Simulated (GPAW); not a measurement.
# Angle-resolved view of the (001) face of hcp Ti (6-atom slab), part 2 of 3

How far below the vacuum do the levels of the (001) face of hcp Ti (6-atom slab) lie, and where along the normal do they sit?

GPAW 26.7.0; DFT, PBEsol, PAW datasets of GPAW, plane waves, scalar-relativistic.

So far: The starting structure; The crystal that the slab is cut from.

## (3) Relaxation

System of this step: Ti. The cell holds 6 atoms: 6 Ti. Its edges and angles: a = 2.950 Å, b = 2.950 Å, c = 25.700 Å, α = 90.0°, β = 90.0°, γ = 120.0°. It derives from Ti. How the cell was made: stoichiometric; both faces alike. Regions: L1, 1 atom (1 Ti); L2, 1 atom (1 Ti); L3, 1 atom (1 Ti); mid, 1 atom (1 Ti); rest, 2 atoms (2 Ti). Vacuum lies along c.

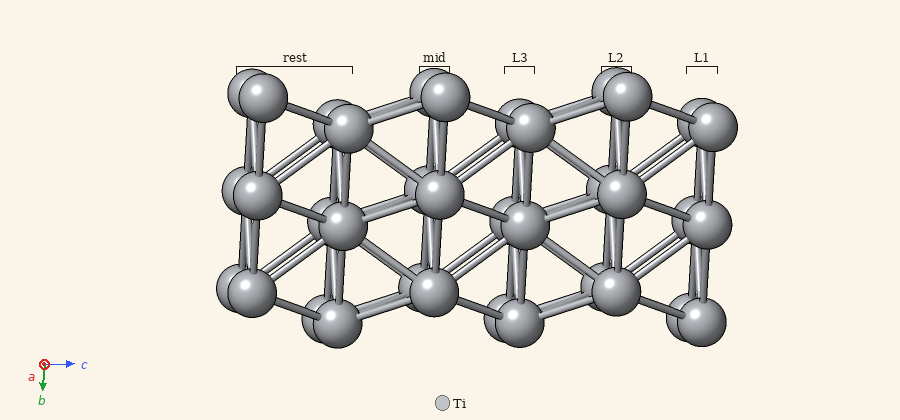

The cell of this step (titanium light grey). 2×3×1 cells are drawn.

The cut or typed positions aren't at rest, and spectra shift with geometry, so the relaxation comes first. 2 atoms are held to stand for the bulk.

run.py reads:

```python
import json
import numpy as np
from ase import Atoms
from ase.parallel import paropen
from gpaw import GPAW, PW, FermiDirac, Mixer, MixerDif, setup_paths
from ase.constraints import FixAtoms
from ase.optimize import BFGS

setup_paths.insert(0, '.')
atoms = Atoms(['Ti', 'Ti', 'Ti', 'Ti', 'Ti', 'Ti'],
              cell=[[2.95, 0.0, 0.0], [-1.475, 2.554775, 0.0], [0.0, 0.0, 25.7]],
              scaled_positions=[[0.333333, 0.666667, 0.727626], [0.666667, 0.333333, 0.636576], [0.333333, 0.666667, 0.545525], [0.666667, 0.333333, 0.454475], [0.333333, 0.666667, 0.363424], [0.666667, 0.333333, 0.272374]],
              pbc=(True, True, True))
params = dict(mode=PW(420),
              xc='PBEsol',
              kpts={'size': (12, 12, 1), 'gamma': True},
              occupations=FermiDirac(0.05),
              nbands=-8,
              maxiter=200,
              txt='gs.txt',
              mixer=Mixer(0.05, 8, 80))
atoms.set_constraint(FixAtoms([2, 3]))
atoms.calc = calc = GPAW(**params)
opt = BFGS(atoms, trajectory='relax.traj', logfile='relax.log')
done = opt.run(fmax=0.03, steps=45)
atoms.get_potential_energy()
ef = calc.get_fermi_level()
nk, ns = len(calc.get_ibz_k_points()), calc.get_number_of_spins()
out = dict(free=atoms.get_potential_energy(force_consistent=True), ef=ef, nel=calc.get_number_of_electrons(), cell=atoms.cell[:], frac=atoms.get_scaled_positions(wrap=False),
           eig=[[calc.get_eigenvalues(k, s) for k in range(nk)] for s in range(ns)], forces=atoms.get_forces(apply_constraint=False), done=bool(done))
out['v'] = calc.get_electrostatic_potential().mean(axis=(0, 1))
with paropen('out.json', 'w') as f:
    json.dump(out, f, default=lambda a: a.tolist())
```

The run is started by

```bash
> gpaw-setup -f PBEsol Ti > setup.log
> OMP_NUM_THREADS=1 mpirun -n 4 gpaw python run.py > run.log
```

Numbers of over 12 decimals in the logs are rounded to 6 here.

What it wrote:

```text
__  _  _
 | _ |_)|_||  |
 |__||  | ||/\| - 26.7.0

units:  Angstrom and eV
cores:  4
OpenMP: True

Versions:

Paths:

Git-hashes:

OMP_NUM_THREADS: 1

Environment variables:
  GPAW_CPUPY:          False
  GPAW_DEBUG:          False
  GPAW_MPI_BACKEND:    cgpaw
  GPAW_MPI_OPTIONS:    None
  GPAW_NO_C_EXTENSION: False
  GPAW_NO_GPU_MPI:     False
  GPAW_TRACE:          False
  GPAW_USE_GPUS:       False

Input parameters:
  mode=PW(ecut=420.0),
  kpts=MonkhorstPack(size=(12, 12, 1), gamma=True),
  maxiter=200,
  mixer=Pulay(name='pulay', nmaxold=8, beta=0.05, weight=80, sigma=0.015, g_ss=None),
  nbands=-8,
  occupations=Occupations(name='fermi-dirac', width=0.05, fixmagmom=False),
  xc=XC(name='PBEsol')

Diagonalizing LCAO Hamiltonian
Converting LCAO to pw mode

        Ti

          Ti

        Ti

          Ti

        Ti

          Ti

Atoms  # Å, Bohr magnetons
|   | symbol |         x |        y |         z |    initial magnetic moments |
|---|--------|-----------|----------|-----------|-----------------------------|
| 0 |     Ti | -0.000001 | 1.703184 | 18.699988 | ( 0.0000,  0.0000,  0.0000) |
| 1 |     Ti |  1.475001 | 0.851591 | 16.360003 | ( 0.0000,  0.0000,  0.0000) |
| 2 |     Ti | -0.000001 | 1.703184 | 14.019993 | ( 0.0000,  0.0000,  0.0000) |
| 3 |     Ti |  1.475001 | 0.851591 | 11.680008 | ( 0.0000,  0.0000,  0.0000) |
| 4 |     Ti | -0.000001 | 1.703184 |  9.339997 | ( 0.0000,  0.0000,  0.0000) |
| 5 |     Ti |  1.475001 | 0.851591 |  7.000012 | ( 0.0000,  0.0000,  0.0000) |

Unit cell  # Å
| periodic |         x |        y |         z |   lengths |     angles |
|----------|-----------|----------|-----------|-----------|------------|
|      yes |  2.950000 | 0.000000 |  0.000000 |  2.950000 |  90.000000 |
|      yes | -1.475000 | 2.554775 |  0.000000 |  2.950000 |  90.000000 |
|      yes |  0.000000 | 0.000000 | 25.700000 | 25.700000 | 119.999999 |

Number of symmetries: 2
Symmetry operations  # r_c * U_cc + t_c -> r_c
|   | kind |            matrix            |
|---|------|------------------------------|
| 0 |  E   |  1, 0, 0,  0, 1, 0,  0, 0, 1 |
| 1 |  i   | -1, 0, 0,  0,-1, 0,  0, 0,-1 |

BZ-sampling:
  Number of BZ points: 144
  Number of IBZ points: 74

  Monkhorst-Pack size: [12, 12, 1]
  Monkhorst-Pack shift: [0.041667, 0.041667, 0.0]

K-points  # in reciprocal-cell coordinates
|     |                                coordinates |     weight |
|-----|--------------------------------------------|------------|
|   0 | ( -0.00000000,  -0.00000000,   0.00000000) | 0.00694444 |
|   1 | ( -0.00000000,   0.08333333,   0.00000000) | 0.01388889 |
|   2 | ( -0.00000000,   0.16666667,   0.00000000) | 0.01388889 |
|   3 | ( -0.00000000,   0.25000000,   0.00000000) | 0.01388889 |
|   4 | ( -0.00000000,   0.33333333,   0.00000000) | 0.01388889 |
|   5 | ( -0.00000000,   0.41666667,   0.00000000) | 0.01388889 |
|   6 | ( -0.00000000,   0.50000000,   0.00000000) | 0.00694444 |
|   7 | (  0.08333333,  -0.41666667,   0.00000000) | 0.01388889 |
|   8 | (  0.08333333,  -0.33333333,   0.00000000) | 0.01388889 |
|   9 | (  0.08333333,  -0.25000000,   0.00000000) | 0.01388889 |
| ... |                                            |            |
|  73 | (  0.50000000,   0.50000000,   0.00000000) | 0.00694444 |

Plane wave coefficients: 3845
Cutoff: 420.0 eV

Spin-components: 1 (collinear spins)
Bands:           44
Projectors:      36
Spin-degeneracy: 2
Datatype:        complex128

  Storage: CPU
  Wave functions: 193_224_064 bytes (48_306_016 per core)
  Projectors: 92_220_576 bytes (23_055_144 per core)

Parallelization:
  kpt:    4
  domain: 1
  band:   1

Density:
  Valence electrons: 72.0
  Components: 1
  Grid points: [ 14  14 125]
  Charge: 0.0  # |e|

Potential:
  Grid points: [ 14  14 125]

species:
  Ti:
    name:    Titanium
    Z:       22.0
    valence: 12
    core:    10
    charge:  0.0  # [|e|]
    compensation charges:
      type: gauss
      rc: 0.38  # [Å]
      lmax: 2
    cutoffs:
      filter: 2.23  # [Å]
      core: 1.02  # [Å]
    projectors
    | kind |    occ | energy [eV] | rcut [Å] |
    |------|--------|-------------|----------|
    |   3s |  2.000 |     -62.441 |    1.270 |
    |   4s |  2.000 |      -4.477 |    1.270 |
    |   3p |  6.000 |     -38.776 |    1.058 |
    |   4p |  0.000 |      -1.449 |    1.058 |
    |   3d |  2.000 |      -4.275 |    1.058 |
    |    d |        |      22.937 |    1.058 |

    Using partial waves for Ti as LCAO basis

Reference energy: -139186.485887  # eV

eigensolver:
  PPCG
  Converge bands: occupied
  niter=2

density mixing:
  Pulay-Mixer
  Linear mixing parameters: 0.05
  Old densities: 8
  Fourier metric: weight=80, sigma=0.015

occupation numbers:
  Fermi-Dirac:
    width: 0.0500  # eV

poisson solver:
  ecut: 3360.0  # eV

xc functional:
  name: PBEsol with 2 nearest neighbor stencil

Initialization done in: 1.993 s

convergence criteria:
- Maximum [total energy] change in last 3 cyles: 0.0005 eV / valence electron
- Maximum integral of absolute [dens]ity change: 0.0001 electrons / valence electron
- Maximum integral of absolute [eigenst]ate change: 4e-08 eV^2 / valence electron
maximum number of iterations: 200

SCF iterations
|iter     |     time |      energy | eigst |  dens |
|---------|----------|-------------|-------|-------|
|iter:   1|       0s |  -43.821203 | +0.07 |       |
|iter:   2|       1s |  -51.621254 | +0.25 | -1.09 |
|iter:   3|       3s |  -41.913300 | -0.50 | -0.78 |
|iter:   4|       5s |  -41.571140 | -1.36 | -1.21 |
|iter:   5|       6s |  -40.609833 | -0.67 | -1.28 |
|iter:   6|       8s |  -40.585405 | -1.80 | -1.66 |
|iter:   7|      10s |  -40.530562 | -1.65 | -1.69 |
|iter:   8|      11s |  -40.526612 | -2.07 | -1.90 |
|iter:   9|      13s |  -40.540327c| -2.37 | -1.93 |
|iter:  10|      15s |  -40.533978c| -2.67 | -2.12 |
|iter:  11|      16s |  -40.533126c| -3.40 | -2.63 |
|iter:  12|      18s |  -40.533476c| -4.01 | -2.71 |
|iter:  13|      20s |  -40.534342c| -3.71 | -2.77 |
|iter:  14|      21s |  -40.533754c| -4.21 | -2.96 |
|iter:  15|      23s |  -40.533788c| -4.92 | -3.35 |
|iter:  16|      24s |  -40.533900c| -5.01 | -3.37 |
|iter:  17|      26s |  -40.533889c| -5.25 | -3.45 |
|iter:  18|      28s |  -40.533871c| -5.67 | -3.70 |
|iter:  19|      29s |  -40.533887c| -5.87 | -3.77 |
|iter:  20|      31s |  -40.533878c| -6.20 | -3.89 |
|iter:  21|      33s |  -40.533894c| -6.45 | -3.93 |
|iter:  22|      34s |  -40.533881c| -6.20 | -3.93 |
|iter:  23|      36s |  -40.533895c| -6.53 | -4.01c|
|iter:  24|      38s |  -40.533906c| -6.60 | -4.23c|
[...]
Fermi level: 2.597
Eigenvalues  # (at kpt = [-0.000, -0.000, 0.000])
| band index |      eig [eV] | occ [0-2] |
|------------|---------------|-----------|
[...]
|        ... |               |           |
[...]
|        ... |               |           |
[...]
No gap
No difference between direct/indirect transitions

Forces  # eV/Ang
|        x |        y |        z |
|----------|----------|----------|
[...]
Force computation time: 0.203  # s

[...]
Ti

          Ti

Atoms  # Å, Bohr magnetons
|   | symbol |         x |        y |         z |    initial magnetic moments |
|---|--------|-----------|----------|-----------|-----------------------------|
[...]
| 4 |     Ti |  0.000019 | 1.703171 |  9.364242 | ( 0.0000,  0.0000,  0.0000) |
| 5 |     Ti |  1.474986 | 0.851603 |  7.255651 | ( 0.0000,  0.0000,  0.0000) |

Unit cell  # Å
| periodic |         x |        y |         z |   lengths |     angles |
|----------|-----------|----------|-----------|-----------|------------|
|      yes |  2.950000 | 0.000000 |  0.000000 |  2.950000 |  90.000000 |
|      yes | -1.475000 | 2.554775 |  0.000000 |  2.950000 |  90.000000 |
|      yes |  0.000000 | 0.000000 | 25.700000 | 25.700000 | 119.999999 |

Initialization done in: 0.346 s

convergence criteria:
- Maximum [total energy] change in last 3 cyles: 0.0005 eV / valence electron
- Maximum integral of absolute [dens]ity change: 0.0001 electrons / valence electron
- Maximum integral of absolute [eigenst]ate change: 4e-08 eV^2 / valence electron
maximum number of iterations: 200

SCF iterations
|iter     |     time |      energy | eigst |  dens |
|---------|----------|-------------|-------|-------|
|iter:   1|     394s |  -47.231965 | -0.14 |       |
[...]
|iter:   6|     403s |  -40.847752 | -1.63 | -2.05 |
|iter:   7|     405s |  -40.820747 | -2.41 | -1.73 |
[...]
|iter:   9|     408s |  -40.789542 | -2.20 | -1.78 |
|iter:  10|     410s |  -40.756149 | -2.65 | -1.91 |
|iter:  11|     412s |  -40.749748 | -2.81 | -2.26 |
[...]
|iter:  21|     430s |  -40.749886c| -5.50 | -3.85 |
[...]
|iter:  27|     440s |  -40.749882c| -7.36 | -4.74c|
|iter:  28|     441s |  -40.749881c| -7.47c| -4.85c|

Converged in 28 steps
SCF loop duration: 48.739 s (1.741 s/step)
Energy contributions relative to reference atoms: (reference = -139186.485887)

Energy contributions:
  Kinetic:          26.691187
  Coulomb:         -25.652728
  Zero:              0.180569
  External:          0.000000
  Xc:              -41.933159
  Entropy:          -0.071501
  Spinorbit:         0.000000
  ----------------------------
  Free energy:     -40.785631
  Extrapolated:    -40.749881

dipole moment: (0.000008, 0.000014, 0.000140)  # |e|*Ang

Fermi level: 2.584
Eigenvalues  # (at kpt = [-0.000, -0.000, 0.000])
| band index |      eig [eV] | occ [0-2] |
|------------|---------------|-----------|
[...]
|        ... |               |           |
[...]
|        ... |               |           |
[...]
No gap
No difference between direct/indirect transitions

Forces  # eV/Ang
|        x |        y |        z |
|----------|----------|----------|
[...]
| -0.00002 |  0.00002 |  0.05037 |  # Ti   4
|  0.00002 | -0.00001 | -0.05728 |  # Ti   5

Force computation time: 0.204  # s

        Ti

          Ti

        Ti

          Ti

        Ti

          Ti

Atoms  # Å, Bohr magnetons
|   | symbol |         x |        y |         z |    initial magnetic moments |
|---|--------|-----------|----------|-----------|-----------------------------|
| 0 |     Ti |  0.000013 | 1.703173 | 18.452481 | ( 0.0000,  0.0000,  0.0000) |
| 1 |     Ti |  1.474982 | 0.851603 | 16.335495 | ( 0.0000,  0.0000,  0.0000) |
| 2 |     Ti | -0.000001 | 1.703184 | 14.019993 | ( 0.0000,  0.0000,  0.0000) |
| 3 |     Ti |  1.475001 | 0.851591 | 11.680008 | ( 0.0000,  0.0000,  0.0000) |
| 4 |     Ti |  0.000018 | 1.703172 |  9.364505 | ( 0.0000,  0.0000,  0.0000) |
| 5 |     Ti |  1.474987 | 0.851602 |  7.247519 | ( 0.0000,  0.0000,  0.0000) |

Unit cell  # Å
| periodic |         x |        y |         z |   lengths |     angles |
|----------|-----------|----------|-----------|-----------|------------|
|      yes |  2.950000 | 0.000000 |  0.000000 |  2.950000 |  90.000000 |
|      yes | -1.475000 | 2.554775 |  0.000000 |  2.950000 |  90.000000 |
|      yes |  0.000000 | 0.000000 | 25.700000 | 25.700000 | 119.999999 |

Initialization done in: 0.348 s

convergence criteria:
- Maximum [total energy] change in last 3 cyles: 0.0005 eV / valence electron
- Maximum integral of absolute [dens]ity change: 0.0001 electrons / valence electron
- Maximum integral of absolute [eigenst]ate change: 4e-08 eV^2 / valence electron
maximum number of iterations: 200

SCF iterations
|iter     |     time |      energy | eigst |  dens |
|---------|----------|-------------|-------|-------|
|iter:   1|     443s |  -40.807937 | -2.16 |       |
|iter:   2|     445s |  -41.297588 | -1.17 | -1.83 |
|iter:   3|     447s |  -40.745393 | -1.68 | -1.37 |
|iter:   4|     449s |  -40.748609 | -2.54 | -2.55 |
|iter:   5|     451s |  -40.749626c| -3.15 | -2.96 |
|iter:   6|     452s |  -40.749925c| -3.51 | -3.16 |
|iter:   7|     454s |  -40.750033c| -4.00 | -3.46 |
|iter:   8|     456s |  -40.750170c| -4.35 | -3.33 |
|iter:   9|     458s |  -40.750176c| -4.83 | -3.80 |
|iter:  10|     460s |  -40.750241c| -5.11 | -3.77 |
|iter:  11|     461s |  -40.750211c| -5.48 | -3.86 |
|iter:  12|     463s |  -40.750177c| -5.65 | -4.28c|
|iter:  13|     465s |  -40.750193c| -6.09 | -4.18c|
|iter:  14|     467s |  -40.750204c| -6.39 | -4.47c|
|iter:  15|     469s |  -40.750202c| -6.68 | -4.82c|
|iter:  16|     470s |  -40.750199c| -6.91 | -4.88c|
|iter:  17|     472s |  -40.750200c| -7.16 | -4.88c|
|iter:  18|     473s |  -40.750204c| -7.35 | -4.98c|
|iter:  19|     474s |  -40.750204c| -7.59c| -5.35c|

Converged in 19 steps
SCF loop duration: 32.526 s (1.712 s/step)
Energy contributions relative to reference atoms: (reference = -139186.485887)

Energy contributions:
  Kinetic:          26.313861
  Coulomb:         -25.387613
  Zero:              0.181286
  External:          0.000000
  Xc:              -41.821739
  Entropy:          -0.071997
  Spinorbit:         0.000000
  ----------------------------
  Free energy:     -40.786202
  Extrapolated:    -40.750204

dipole moment: (0.000008, 0.000014, 0.000142)  # |e|*Ang

Fermi level: 2.584
Eigenvalues  # (at kpt = [-0.000, -0.000, 0.000])
| band index |      eig [eV] | occ [0-2] |
|------------|---------------|-----------|
[...]
|        ... |               |           |
[...]
|         33 |         3.037 |     0.000 |
|         34 |         3.147 |     0.000 |
|         35 |         3.148 |     0.000 |
|         36 |         3.161 |     0.000 |
|         37 |         3.162 |     0.000 |
|         38 |         3.257 |     0.000 |
|         39 |         3.258 |     0.000 |
|        ... |               |           |
|         43 |         3.536 |     0.000 |

No gap
No difference between direct/indirect transitions

Forces  # eV/Ang
|        x |        y |        z |
|----------|----------|----------|
| -0.00002 |  0.00001 |  0.01130 |  # Ti   0
|  0.00002 | -0.00001 | -0.00734 |  # Ti   1
|  0.00002 | -0.00001 | -0.30268 |  # Ti   2
| -0.00002 |  0.00001 |  0.30268 |  # Ti   3
| -0.00002 |  0.00001 |  0.00734 |  # Ti   4
|  0.00002 | -0.00001 | -0.01130 |  # Ti   5

Force computation time: 0.203  # s

timing:  # [seconds]
  Total:  478.368  # ━━━━━━━━━━━━━━━━━━━━━━━━━━━━━━━━━━━━━━━━━━━━━━━━━━━━━━━━
  Init:     1.765  #
  SCF:    470.746  # ━━━━━━━━━━━━━━━━━━━━━━━━━━━━━━━━━━━━━━━━━━━━━━━━━━━━━━━
  Forces:   2.133  #
  Move:     3.315  # ╸

Max RSS: 278.090  # MiB
```

Run time: 8 min. Hardware: 4 MPI ranks of AMD EPYC 9R45, shared host.

The steps of the relaxation:

| step | energy less that of the first step (eV) | largest force (eV/Å) |
| --- | --- | --- |
| 1 | 0.0000 | 0.7773 |
| 2 | -0.0275 | 0.7464 |
| 3 | -0.0170 | 1.3302 |
| 4 | -0.1626 | 0.3806 |
| 5 | -0.1799 | 0.1918 |
| 6 | -0.1831 | 0.1834 |
| 7 | -0.1850 | 0.2025 |
| 8 | -0.2001 | 0.2801 |
| 9 | -0.2108 | 0.2121 |
| 10 | -0.2160 | 0.0573 |
| 11 | -0.2163 | 0.0113 |

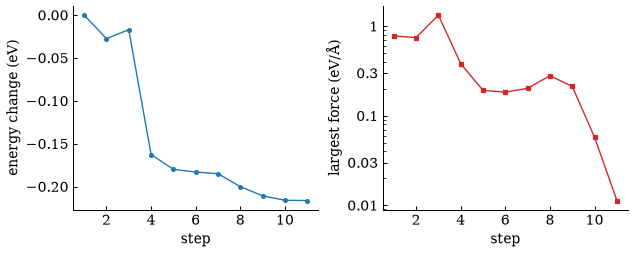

Energy and largest force along the relaxation.

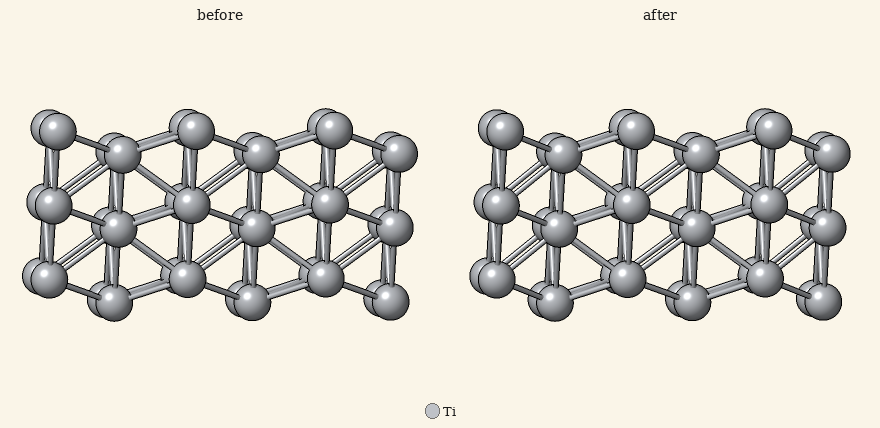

Before and after, at one scale.

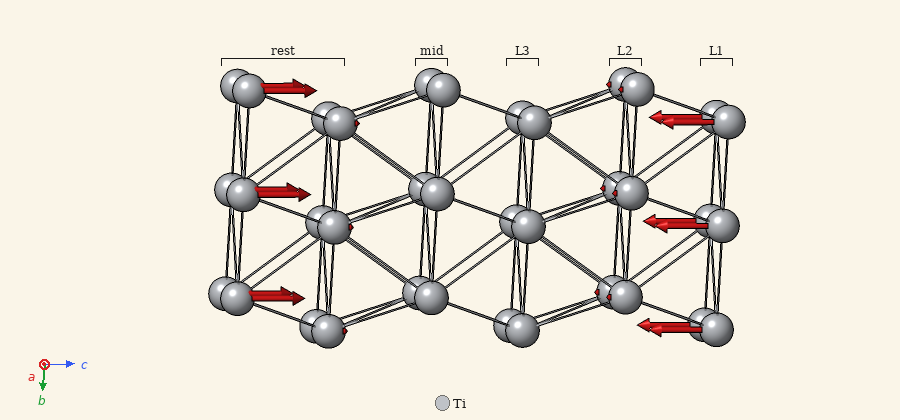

Displacements in the relaxation, exaggerated; the longest in the cell stands for 0.25 Å. 2×3×1 cells are drawn.

The atoms that moved most (Å):

| atom | dx | dy | dz | length |
| --- | --- | --- | --- | --- |
| Ti1 | 0.000 | 0.000 | -0.248 | 0.248 |
| Ti6 | 0.000 | 0.000 | 0.248 | 0.248 |
| Ti5 | 0.000 | 0.000 | 0.025 | 0.025 |
| Ti2 | 0.000 | 0.000 | -0.025 | 0.025 |

Final coordinates:

```xyz
6
Lattice="2.9500 0.0000 0.0000 -1.4750 2.5548 0.0000 0.0000 0.0000 25.7000" Properties=species:S:1:pos:R:3
Ti    0.0000    1.7032   18.4525
Ti    1.4750    0.8516   16.3355
Ti    0.0000    1.7032   14.0200
Ti    1.4750    0.8516   11.6800
Ti    0.0000    1.7032    9.3645
Ti    1.4750    0.8516    7.2475
```

Numbers from this step:

| Quantity | Value |
| --- | --- |
| free energy | -40.79 eV |
| Fermi energy | 2.584 eV |
| work function, upper face | 4.454 eV |
| work function, lower face | 4.454 eV |

The relaxation ends 36 meV an atom lower, with a reported largest force of 0.011 eV/Å.

[end of part 2 of 3]

[Logs are printed without paths, hosts, clocks, repeated set-up lines and the standing remarks that a program may print on its own settings, such as how far it seeks lower states.]

[Hosts, paths, dates, database ids (printed as entryN), source tags and the programs' standing remarks are cut or masked in the printed files.]

[Maps of the electrostatic potential energy from the unnamed code leave out the sawtooth potential of an applied field or a dipole correction, so their vacuum need not be flat; work functions include it.]
